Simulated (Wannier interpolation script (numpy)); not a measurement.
# The intrinsic spin Hall effect of TiRu

TiRu in the cubic space group Pm3̄m, with a = 3.067 Å. The run is a PBE calculation with spin–orbit coupling in the unnamed code; Wannier functions (4 × 4 × 4 k-points) carry it to the 80 × 80 × 80 points of the sum, with Fermi occupations at 300 K. In σ^z_xy the upper letter is the direction of the spin, the lower ones those of current and field. The unit, (ħ/e) S/cm, gives half the numbers of ħ/2e. In this cubic crystal one number holds for every such set of perpendicular axes, up to the sign.

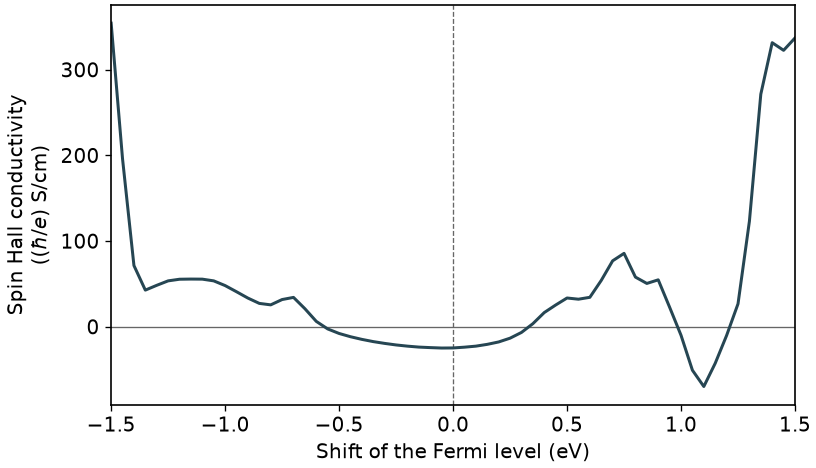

At the Fermi level the spin Hall conductivity is −25 (ħ/e) S/cm. Within 0.1 eV to either side it stays between −25 and −23 (ħ/e) S/cm. The curve lies farthest from zero at −1.50 eV, the edge of the range, with 354 (ħ/e) S/cm. Other potentials or Wannier functions can move such values by a tenth or more. Small kinks in the curve can come from the finite mesh. The bands are held fixed while the Fermi level moves. The sum holds the intrinsic contribution only, without scattering.

The run (Wannier interpolation script, sums over meshes up to 80×80×80, PBE, spin-orbit, TiRu, 2 atoms, k-mesh 4×4×4, cutoff 420 eV) took 48 s on 4 threads of AMD EPYC 9R45 (Zen 5), shared host. The earlier runs whose files it reads are not counted.
